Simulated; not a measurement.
# GaN: an energy map of one atom

The task, for GaN: map the energy of atom 3 (N) over a plane.

The COD entry's cell or inner coordinates are ideal or old and differ from later refinements, so a difference from it is no clean test against experiment.

Program: an electronic-structure code. Level of theory: DFT PBE, scalar-relativistic, plane waves, PAW. These are calculated values, not measurements.

1 further run of the same task is left out (set aside as unsound or not needed). Runs told in other sessions of the task aren't counted.

## 1. The starting structure

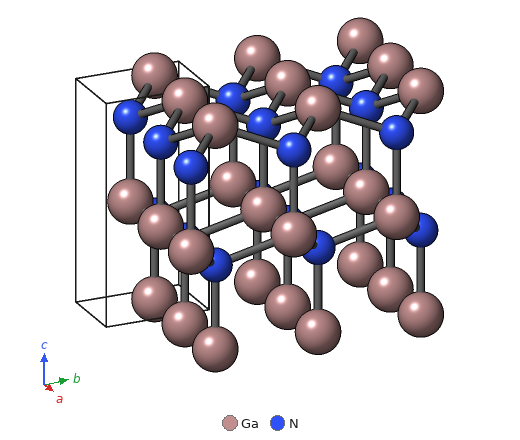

Start, viewed slightly off an axis; gallium pink, nitrogen blue. 3×3×1 cells are drawn. Atoms on the faces are drawn again on the opposite ones.

As a file:

```
CELL_PARAMETERS angstrom
3.21843 0.00000 0.00000
-1.60921 2.78724 0.00000
0.00000 0.00000 5.24303
ATOMIC_POSITIONS crystal
Ga 0.33333 0.66667 0.99913
Ga 0.66667 0.33333 0.49913
N 0.33333 0.66667 0.37587
N 0.66667 0.33333 0.87587
```

This cell was relaxed beforehand with the same method: volume 11.76 Å³/atom, gap on the mesh 1.71 eV.

## 2. The reference cell

Reference values: F = -8335.8376 eV; pressure 0.00 GPa; largest force 0.000 eV/Å; gap on the mesh 1.71 eV. It was computed beforehand with the settings of the runs below.

## 3. Setting up an energy map of one atom

Atom 3 (N) is moved by p along (0.000, 1.000, 0.000) and q along (0.000, 0.000, 1.000) (Å), all else fixed; its images in the other cells move with it. Points alike by symmetry are run once.

## 4. p = -0.200, q = -0.200

File input.yaml:

```yaml
crystal:
  lattice:
    - [3.2184289119, 0.0, 0.0]
    - [-1.609214456, 2.7872411979, 0.0]
    - [0.0, 0.0, 5.2430304311]
  atoms:
    - { symbol: Ga, position: [0.3333333333, 0.6666666667, 0.9991316867] }
    - { symbol: Ga, position: [0.6666666667, 0.3333333333, 0.4991316867] }
    - { symbol: "N", position: [0.2974555628, 0.5949111257, 0.3377224351] }
    - { symbol: "N", position: [0.6666666667, 0.3333333333, 0.8758683133] }
basis:
  ecutwfc: 420
kpoints:
  mp_grid: { grid: [12, 12, 6] }
hamiltonian:
  xc: pbe
scf:
  occupations: { method: gaussian, width: 0.05 }
output:
  forces: true
  stress: true
  eigenvalues: true
```

The run is started by

```console
$ dft run input.yaml --threads 2 --pin off --max-ram 5120MiB --backend cpu --events-out ev --progress --plain --runs-dir out
```

The program printed (excerpt; [...] marks lines left out):

```text
Warning: RAYON_NUM_THREADS=2 ignored (pool sized by the plan → 2); use --threads N
[...]
Pseudopotentials: kind: paw
Pseudopotential: Ga, paw, valence charge 13, recommended cutoff 420 eV (normal), Ga.paw
Pseudopotential: N, paw, valence charge 5, recommended cutoff 420 eV (normal), N.paw
Functional definition: PBE
[...]
Crystal: 4 atoms, lattice volume = 47.033 Å³
Basis set: ecut = 420 eV, 941 PW (Γ), exchange–correlation on 48×48×72 points (8 copies of the dense FFT grid, shifted against one another)
Bands: 22, of which v1, the nominal top of the filled ones, is band 18 counted from 1 (17 counted from 0)
Symmetry: 2 space group operations
Space group: Cm (ITA 8), of the structure as read, at distance tolerance 3.6e-5 Å
[...]
SCF converged after 6 iterations
Free energy (F): -8335.320087 eV
[...]
E sigma→0 (E₀):  -8335.320087 eV
Fermi energy:    10.180851 eV
[...]
--- Forces (eV/Å), atoms counted from 1 ---
  atom   1  Ga    -0.00000000     0.09952051    -2.34679868
  atom   2  Ga     0.00000000    -0.79945767    -0.71520635
  atom   3  N     -0.00000000     0.80980759     4.20346694
  atom   4  N      0.00000000    -0.10986836    -1.14148032
[...]
--- Stress (GPa, compression-positive) ---
        1.554621       0.000000       0.000000
        0.000000      -2.978906      -2.631874
        0.000000      -2.631871      12.062174
  P = ⅓ Tr σ = 3.5460 GPa (35.460 kbar)
--- Band table (eV; the first three rows and the last of 242) ---
[... band rows left out ...]
[...]
```

Run time: 3.2 s. Hardware: 2 threads of AMD EPYC 9R45 (Zen 5), shared host; peak memory 0.57 GiB.

## 5. Point p = -0.200, q = 0.000

input.yaml: that of step 4 with these lines changed.

```diff
@@ -8,3 +8,3 @@
     - { symbol: Ga, position: [0.6666666667, 0.3333333333, 0.4991316867] }
-    - { symbol: "N", position: [0.2974555628, 0.5949111257, 0.3377224351] }
+    - { symbol: "N", position: [0.2974555628, 0.5949111257, 0.3758683133] }
     - { symbol: "N", position: [0.6666666667, 0.3333333333, 0.8758683133] }
```

The run is started by

```console
$ dft run input.yaml --threads 2 --pin off --max-ram 5120MiB --backend cpu --events-out ev --progress --plain --runs-dir out
```

The program printed (excerpt; [...] marks lines left out):

```text
Warning: RAYON_NUM_THREADS=2 ignored (pool sized by the plan → 2); use --threads N
[...]
[... 4 set-up lines as earlier in the session ...]
[...]
Crystal: 4 atoms, lattice volume = 47.033 Å³
[...]
  atom   1  Ga     0.00000000    -0.20694746     0.08069738
  atom   2  Ga     0.00000000    -1.44076444     0.36748910
  atom   3  N     -0.00000000     1.74883671    -0.45812164
  atom   4  N      0.00000000    -0.10109966     0.00990340
[...]
--- Stress (GPa, compression-positive) ---
        7.019647       0.000000       0.000000
        0.000000      -2.758811      -1.822606
        0.000000      -1.822606       0.343271
  P = ⅓ Tr σ = 1.5347 GPa (15.347 kbar)
--- Band table (eV; the first three rows and the last of 242) ---
[... band rows left out ...]
[...]
```

Run time: 3.2 s. Hardware: 2 threads of AMD EPYC 9R45 (Zen 5), shared host; peak memory 0.58 GiB.

## 6. Point p = -0.200, q = 0.200

input.yaml: that of step 5 with these lines changed.

```diff
@@ -8,3 +8,3 @@
     - { symbol: Ga, position: [0.6666666667, 0.3333333333, 0.4991316867] }
-    - { symbol: "N", position: [0.2974555628, 0.5949111257, 0.3758683133] }
+    - { symbol: "N", position: [0.2974555628, 0.5949111257, 0.4140141915] }
     - { symbol: "N", position: [0.6666666667, 0.3333333333, 0.8758683133] }
```

The run is started by

```console
$ dft run input.yaml --threads 2 --pin off --max-ram 5120MiB --backend cpu --events-out ev --progress --plain --runs-dir out
```

The program printed (excerpt; [...] marks lines left out):

```text
[...]
SCF converged after 7 iterations
Free energy (F): -8335.295745 eV
[...]
E sigma→0 (E₀):  -8335.295745 eV
Fermi energy:    10.148909 eV
[...]
--- Forces (eV/Å), atoms counted from 1 ---
  atom   1  Ga     0.00000000    -0.25344899     0.47076426
  atom   2  Ga     0.00000000    -2.12282456     1.07501102
  atom   3  N     -0.00000000     2.47957875    -2.69339548
  atom   4  N      0.00000000    -0.10326137     1.14759629
[...]
--- Stress (GPa, compression-positive) ---
       14.756012       0.000000       0.000000
        0.000000      -1.185399      -1.757230
        0.000000      -1.757233      -1.272676
  P = ⅓ Tr σ = 4.0993 GPa (40.993 kbar)
--- Band table (eV; the first three rows and the last of 242) ---
[... band rows left out ...]
[...]
```

Run time: 3.4 s. Hardware: 2 threads of AMD EPYC 9R45 (Zen 5), shared host; peak memory 0.58 GiB.

## 7. At p = 0.000, q = -0.200

input.yaml: that of step 6 with these lines changed.

```diff
@@ -8,3 +8,3 @@
     - { symbol: Ga, position: [0.6666666667, 0.3333333333, 0.4991316867] }
-    - { symbol: "N", position: [0.2974555628, 0.5949111257, 0.4140141915] }
+    - { symbol: "N", position: [0.3333333333, 0.6666666667, 0.3377224351] }
     - { symbol: "N", position: [0.6666666667, 0.3333333333, 0.8758683133] }
```

The run is started by

```console
$ dft run input.yaml --threads 2 --pin off --max-ram 5120MiB --backend cpu --events-out ev --progress --plain --runs-dir out
```

The program printed (excerpt; [...] marks lines left out):

```text
[...]
SCF converged after 6 iterations
Free energy (F): -8335.413405 eV
[...]
E sigma→0 (E₀):  -8335.413405 eV
Fermi energy:    10.139972 eV
[...]
--- Forces (eV/Å), atoms counted from 1 ---
  atom   1  Ga    -0.00000000    -0.00000000    -2.63804444
  atom   2  Ga    -0.00000000     0.00000000    -1.02312246
  atom   3  N      0.00000000    -0.00000000     4.81153162
  atom   4  N     -0.00000000     0.00000000    -1.15040528
[...]
--- Stress (GPa, compression-positive) ---
       -2.122788       0.000000      -0.000000
        0.000000      -2.122788       0.000000
       -0.000000      -0.000000      12.886858
  P = ⅓ Tr σ = 2.8804 GPa (28.804 kbar)
--- Band table (eV; the first three rows and the last of 100) ---
[... band rows left out ...]
[...]
```

Wall time 1.5 s (2 threads of AMD EPYC 9R45 (Zen 5), shared host); peak memory 0.45 GiB.

## 8. Point p = 0.000, q = 0.200

input.yaml: that of step 7 with these lines changed.

```diff
@@ -8,3 +8,3 @@
     - { symbol: Ga, position: [0.6666666667, 0.3333333333, 0.4991316867] }
-    - { symbol: "N", position: [0.3333333333, 0.6666666667, 0.3377224351] }
+    - { symbol: "N", position: [0.3333333333, 0.6666666667, 0.4140141915] }
     - { symbol: "N", position: [0.6666666667, 0.3333333333, 0.8758683133] }
```

The run is started by

```console
$ dft run input.yaml --threads 2 --pin off --max-ram 5120MiB --backend cpu --events-out ev --progress --plain --runs-dir out
```

The program printed (excerpt; [...] marks lines left out):

```text
Warning: RAYON_NUM_THREADS=2 ignored (pool sized by the plan → 2); use --threads N
[...]
[... 4 set-up lines as earlier in the session ...]
[...]
Crystal: 4 atoms, lattice volume = 47.033 Å³
[...]
  atom   1  Ga    -0.00000000    -0.00000000     0.46440849
  atom   2  Ga     0.00000000     0.00000000     0.72583939
  atom   3  N     -0.00000000    -0.00000000    -2.32104731
  atom   4  N      0.00000000     0.00000000     1.13078340
[...]
--- Stress (GPa, compression-positive) ---
        3.726238       0.000000      -0.000000
        0.000000       3.726238      -0.000000
       -0.000000       0.000000      -1.868166
  P = ⅓ Tr σ = 1.8614 GPa (18.614 kbar)
--- Band table (eV; the first three rows and the last of 100) ---
[... band rows left out ...]
[...]
```

Run time: 1.5 s. Hardware: 2 threads of AMD EPYC 9R45 (Zen 5), shared host; peak memory 0.46 GiB.

## 9. p = 0.200, q = -0.200

input.yaml: that of step 8 with these lines changed.

```diff
@@ -8,3 +8,3 @@
     - { symbol: Ga, position: [0.6666666667, 0.3333333333, 0.4991316867] }
-    - { symbol: "N", position: [0.3333333333, 0.6666666667, 0.4140141915] }
+    - { symbol: "N", position: [0.3692111038, 0.7384222076, 0.3377224351] }
     - { symbol: "N", position: [0.6666666667, 0.3333333333, 0.8758683133] }
```

The run is started by

```console
$ dft run input.yaml --threads 2 --pin off --max-ram 5120MiB --backend cpu --events-out ev --progress --plain --runs-dir out
```

The program printed (excerpt; [...] marks lines left out):

```text
[...]
SCF converged after 6 iterations
Free energy (F): -8335.248512 eV
[...]
E sigma→0 (E₀):  -8335.248512 eV
Fermi energy:    10.162697 eV
[...]
--- Forces (eV/Å), atoms counted from 1 ---
  atom   1  Ga     0.00000000    -0.07713900    -2.33806057
  atom   2  Ga    -0.00000000     1.81554945    -0.51381677
  atom   3  N      0.00000000    -1.89835365     3.99992010
  atom   4  N     -0.00000000     0.15990650    -1.14803061
[...]
--- Stress (GPa, compression-positive) ---
       -4.028133      -0.000000      -0.000000
       -0.000000       3.926272       5.062152
       -0.000000       5.062148      12.622790
  P = ⅓ Tr σ = 4.1736 GPa (41.736 kbar)
--- Band table (eV; the first three rows and the last of 242) ---
[... band rows left out ...]
[...]
```

Wall time 3.3 s (2 threads of AMD EPYC 9R45 (Zen 5), shared host); peak memory 0.58 GiB.

## 10. Point p = 0.200, q = 0.000

input.yaml: that of step 9 with these lines changed.

```diff
@@ -8,3 +8,3 @@
     - { symbol: Ga, position: [0.6666666667, 0.3333333333, 0.4991316867] }
-    - { symbol: "N", position: [0.3692111038, 0.7384222076, 0.3377224351] }
+    - { symbol: "N", position: [0.3692111038, 0.7384222076, 0.3758683133] }
     - { symbol: "N", position: [0.6666666667, 0.3333333333, 0.8758683133] }
```

The run is started by

```console
$ dft run input.yaml --threads 2 --pin off --max-ram 5120MiB --backend cpu --events-out ev --progress --plain --runs-dir out
```

The program printed (excerpt; [...] marks lines left out):

```text
Warning: RAYON_NUM_THREADS=2 ignored (pool sized by the plan → 2); use --threads N
[...]
[... 4 set-up lines as earlier in the session ...]
[...]
Crystal: 4 atoms, lattice volume = 47.033 Å³
[...]
  atom   1  Ga    -0.00000000     0.22476559     0.08626327
  atom   2  Ga    -0.00000000     3.18242246     0.62841177
  atom   3  N      0.00000000    -3.55932014    -0.72022847
  atom   4  N     -0.00000000     0.15207854     0.00552102
[...]
--- Stress (GPa, compression-positive) ---
       -4.153754      -0.000000      -0.000000
       -0.000000      10.730155       5.376153
       -0.000000       5.376152       0.899602
  P = ⅓ Tr σ = 2.4920 GPa (24.920 kbar)
--- Band table (eV; the first three rows and the last of 242) ---
[... band rows left out ...]
[...]
```

It took 3.3 s on 2 threads of AMD EPYC 9R45 (Zen 5), shared host; peak memory 0.58 GiB.

## 11. p = 0.200, q = 0.200

input.yaml: that of step 10 with these lines changed.

```diff
@@ -8,3 +8,3 @@
     - { symbol: Ga, position: [0.6666666667, 0.3333333333, 0.4991316867] }
-    - { symbol: "N", position: [0.3692111038, 0.7384222076, 0.3758683133] }
+    - { symbol: "N", position: [0.3692111038, 0.7384222076, 0.4140141915] }
     - { symbol: "N", position: [0.6666666667, 0.3333333333, 0.8758683133] }
```

The run is started by

```console
$ dft run input.yaml --threads 2 --pin off --max-ram 5120MiB --backend cpu --events-out ev --progress --plain --runs-dir out
```

The program printed (excerpt; [...] marks lines left out):

```text
Warning: RAYON_NUM_THREADS=2 ignored (pool sized by the plan → 2); use --threads N
[...]
[... 4 set-up lines as earlier in the session ...]
[...]
Crystal: 4 atoms, lattice volume = 47.033 Å³
[...]
  atom   1  Ga    -0.00000000     0.26602574     0.47358121
  atom   2  Ga    -0.00000000     4.69870341     1.34203364
  atom   3  N      0.00000000    -5.12671202    -2.96242405
  atom   4  N     -0.00000000     0.16195154     1.14679603
[...]
--- Stress (GPa, compression-positive) ---
       -3.186641      -0.000000      -0.000000
       -0.000000      20.263715       5.643868
       -0.000000       5.643871      -0.858382
  P = ⅓ Tr σ = 5.4062 GPa (54.062 kbar)
--- Band table (eV; the first three rows and the last of 242) ---
[... band rows left out ...]
[...]
```

It took 3.2 s on 2 threads of AMD EPYC 9R45 (Zen 5), shared host; peak memory 0.58 GiB.

## 12. Point p = -0.200, q = -0.100

input.yaml: that of step 11 with these lines changed.

```diff
@@ -8,3 +8,3 @@
     - { symbol: Ga, position: [0.6666666667, 0.3333333333, 0.4991316867] }
-    - { symbol: "N", position: [0.3692111038, 0.7384222076, 0.4140141915] }
+    - { symbol: "N", position: [0.2974555628, 0.5949111257, 0.3567953742] }
     - { symbol: "N", position: [0.6666666667, 0.3333333333, 0.8758683133] }
```

The run is started by

```console
$ dft run input.yaml --threads 2 --pin off --max-ram 5120MiB --backend cpu --events-out ev --progress --plain --runs-dir out
```

The program printed (excerpt; [...] marks lines left out):

```text
Warning: RAYON_NUM_THREADS=2 ignored (pool sized by the plan → 2); use --threads N
[...]
[... 4 set-up lines as earlier in the session ...]
[...]
Crystal: 4 atoms, lattice volume = 47.033 Å³
[...]
  atom   1  Ga     0.00000000    -0.10508868    -0.75328964
  atom   2  Ga     0.00000000    -1.10703254    -0.14986470
  atom   3  N     -0.00000000     1.31607399     1.46647453
  atom   4  N      0.00000000    -0.10393852    -0.56332800
[...]
--- Stress (GPa, compression-positive) ---
        3.902853       0.000000       0.000000
        0.000000      -3.079740      -2.023271
        0.000000      -2.023270       4.337996
  P = ⅓ Tr σ = 1.7204 GPa (17.204 kbar)
--- Band table (eV; the first three rows and the last of 242) ---
[... band rows left out ...]
[...]
```

It took 3.1 s on 2 threads of AMD EPYC 9R45 (Zen 5), shared host; peak memory 0.57 GiB.

## 13. Point p = -0.200, q = 0.100

input.yaml: that of step 12 with these lines changed.

```diff
@@ -8,3 +8,3 @@
     - { symbol: Ga, position: [0.6666666667, 0.3333333333, 0.4991316867] }
-    - { symbol: "N", position: [0.2974555628, 0.5949111257, 0.3567953742] }
+    - { symbol: "N", position: [0.2974555628, 0.5949111257, 0.3949412524] }
     - { symbol: "N", position: [0.6666666667, 0.3333333333, 0.8758683133] }
```

The run is started by

```console
$ dft run input.yaml --threads 2 --pin off --max-ram 5120MiB --backend cpu --events-out ev --progress --plain --runs-dir out
```

The program printed (excerpt; [...] marks lines left out):

```text
[...]
SCF converged after 6 iterations
Free energy (F): -8335.523422 eV
[...]
E sigma→0 (E₀):  -8335.523422 eV
Fermi energy:    10.159718 eV
[...]
--- Forces (eV/Å), atoms counted from 1 ---
  atom   1  Ga     0.00000000    -0.24782771     0.42846424
  atom   2  Ga     0.00000000    -1.78575358     0.78782616
  atom   3  N     -0.00000000     2.13451089    -1.79608826
  atom   4  N      0.00000000    -0.10089680     0.57975596
[...]
--- Stress (GPa, compression-positive) ---
       10.718709       0.000000       0.000000
        0.000000      -2.099102      -1.789082
        0.000000      -1.789084      -1.229967
  P = ⅓ Tr σ = 2.4632 GPa (24.632 kbar)
--- Band table (eV; the first three rows and the last of 242) ---
[... band rows left out ...]
[...]
```

It took 3.1 s on 2 threads of AMD EPYC 9R45 (Zen 5), shared host; peak memory 0.58 GiB.

## 14. Point p = -0.100, q = -0.200

input.yaml: that of step 13 with these lines changed.

```diff
@@ -8,3 +8,3 @@
     - { symbol: Ga, position: [0.6666666667, 0.3333333333, 0.4991316867] }
-    - { symbol: "N", position: [0.2974555628, 0.5949111257, 0.3949412524] }
+    - { symbol: "N", position: [0.3153944481, 0.6307888962, 0.3377224351] }
     - { symbol: "N", position: [0.6666666667, 0.3333333333, 0.8758683133] }
```

The run is started by

```console
$ dft run input.yaml --threads 2 --pin off --max-ram 5120MiB --backend cpu --events-out ev --progress --plain --runs-dir out
```

The program printed (excerpt; [...] marks lines left out):

```text
[...]
SCF converged after 6 iterations
Free energy (F): -8335.386707 eV
[...]
E sigma→0 (E₀):  -8335.386707 eV
Fermi energy:    10.160776 eV
[...]
--- Forces (eV/Å), atoms counted from 1 ---
  atom   1  Ga    -0.00000000     0.05785091    -2.56253939
  atom   2  Ga     0.00000000    -0.49535057    -0.93620606
  atom   3  N     -0.00000000     0.49726074     4.64728584
  atom   4  N      0.00000000    -0.05975711    -1.14857212
[...]
--- Stress (GPa, compression-positive) ---
       -0.477828       0.000000       0.000000
        0.000000      -2.982819      -1.583543
        0.000000      -1.583541      12.692854
  P = ⅓ Tr σ = 3.0774 GPa (30.774 kbar)
--- Band table (eV; the first three rows and the last of 242) ---
[... band rows left out ...]
[...]
```

Wall time 3.2 s (2 threads of AMD EPYC 9R45 (Zen 5), shared host); peak memory 0.58 GiB.

## 15. p = -0.100, q = 0.000

input.yaml: that of step 14 with these lines changed.

```diff
@@ -8,3 +8,3 @@
     - { symbol: Ga, position: [0.6666666667, 0.3333333333, 0.4991316867] }
-    - { symbol: "N", position: [0.3153944481, 0.6307888962, 0.3377224351] }
+    - { symbol: "N", position: [0.3153944481, 0.6307888962, 0.3758683133] }
     - { symbol: "N", position: [0.6666666667, 0.3333333333, 0.8758683133] }
```

The run is started by

```console
$ dft run input.yaml --threads 2 --pin off --max-ram 5120MiB --backend cpu --events-out ev --progress --plain --runs-dir out
```

The program printed (excerpt; [...] marks lines left out):

```text
[...]
SCF converged after 6 iterations
Free energy (F): -8335.782322 eV
[...]
E sigma→0 (E₀):  -8335.782322 eV
Fermi energy:    10.149888 eV
[...]
--- Forces (eV/Å), atoms counted from 1 ---
  atom   1  Ga     0.00000000    -0.10402701     0.02130074
  atom   2  Ga     0.00000000    -0.88241729     0.10457267
  atom   3  N     -0.00000000     1.04177693    -0.12797852
  atom   4  N      0.00000000    -0.05532607     0.00207380
[...]
--- Stress (GPa, compression-positive) ---
        3.196762       0.000000       0.000000
        0.000000      -2.001352      -1.229340
        0.000000      -1.229340       0.113385
  P = ⅓ Tr σ = 0.4363 GPa (4.363 kbar)
--- Band table (eV; the first three rows and the last of 242) ---
[... band rows left out ...]
[...]
```

Wall time 3.2 s (2 threads of AMD EPYC 9R45 (Zen 5), shared host); peak memory 0.58 GiB.

[end of part 1 of 3]
